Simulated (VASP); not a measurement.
## PbS (Galena): pressure against volume scale, fitted and tested on a withheld row

The database entry behind the starting cell differs from later determinations by our own check (about 0.1 % short), so it need not match the best structure at ambient conditions.

System: PbS (Galena), 1 Pb and 1 S in the cell, space group Fm-3m. From the study “A VASP study of PbS (Galena) (r2SCAN + rVV10): structure first, properties next”.

Method: r2SCAN with rVV10; plane waves and PAW (Pb_d, S) (VASP 6.6.1). Settings shared by all rows: PAW datasets (Pb_d, S), PAW release PBE 64, 7×7×7 k-mesh, ENCUT 400 eV, ISMEAR 0, SIGMA 0.05 eV. Spin-orbit coupling is left out, and with elements this heavy it would split and shift bands near the edges, and it can change the kind of a small gap. No search among competing phases was made, and a listed structure need not be the one stable at ambient conditions. All values are for a static lattice at zero temperature.

The table, with one value held back:

```tsv
volume scale	pressure (GPa)
0.94	4.248
0.96	2.693
0.98	1.280
1	0.009
1.02	-1.139
1.04	-2.171
1.06	?
```

Fit the rows given and predict the pressure at volume scale = 1.06.

**Law.** The bulk modulus is B = −dP/d ln V, and it changes with volume, so the pressure is fitted as a parabola in u = ln(V/1). In symbols, P = c0 + c1 u + c2 u², with pressure in GPa.

**Fit.** Least squares on 6 rows gives c0 = 0.0071184, c1 = -60.5471 and c2 = 128.899.

```tsv
volume scale	u	computed	fit	computed − fit
0.94	-0.061875	4.248	4.2470	0.0010
0.96	-0.040822	2.693	2.6936	-0.0006
0.98	-0.020203	1.280	1.2829	-0.0029
1	0	0.009	0.0071	0.0019
1.02	0.019803	-1.139	-1.1413	0.0023
1.04	0.039221	-2.171	-2.1693	-0.0017
```

At V = 1, where u = 0, the slope gives B = −dP/d ln V = 60.5 GPa. The fit crosses zero pressure at u = 1.2e-4, V = 1.

**Prediction.** At volume scale = 1.06, u = 0.058269, so the law predicts -3.0832 GPa. The computed value is -3.105 GPa, 0.0218 below the prediction (0.7 % of it). The row lies beyond the fitted rows, so this is an extrapolation. The miss is 11 times the rms residual of the fit, 0.0019.

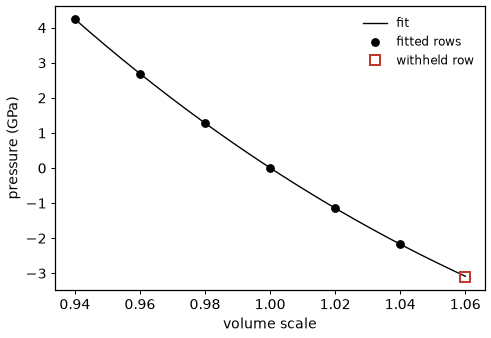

The rows, the fitted law and the withheld row.

Wall times in the study that this comes from, which may hold more runs than are used here (VASP, SCF, r2SCAN+rVV10, PbS, 2 atoms, k-mesh 7×7×7, cutoff 400 eV): 7 runs, 57 to 81 s each, on 2 MPI ranks of AMD EPYC 7R43 (Zen 3), shared host.

[Lines on the potential files, build, host, timing and source positions are cut from VASP's logs without a mark.]

[Logs are printed without paths, hosts, clocks, repeated set-up lines and the standing remarks that a program may print on its own settings, such as how far it seeks lower states.]

[Hosts, paths, dates, database ids (printed as entryN), source tags and the programs' standing remarks are cut or masked in the printed files.]

[A measured line is paired with the nearest computed mode of its activity, which favours agreement.]

[In band tables of VASP the shares of atoms and orbitals are scaled to a sum of 1 inside the atoms' spheres.]
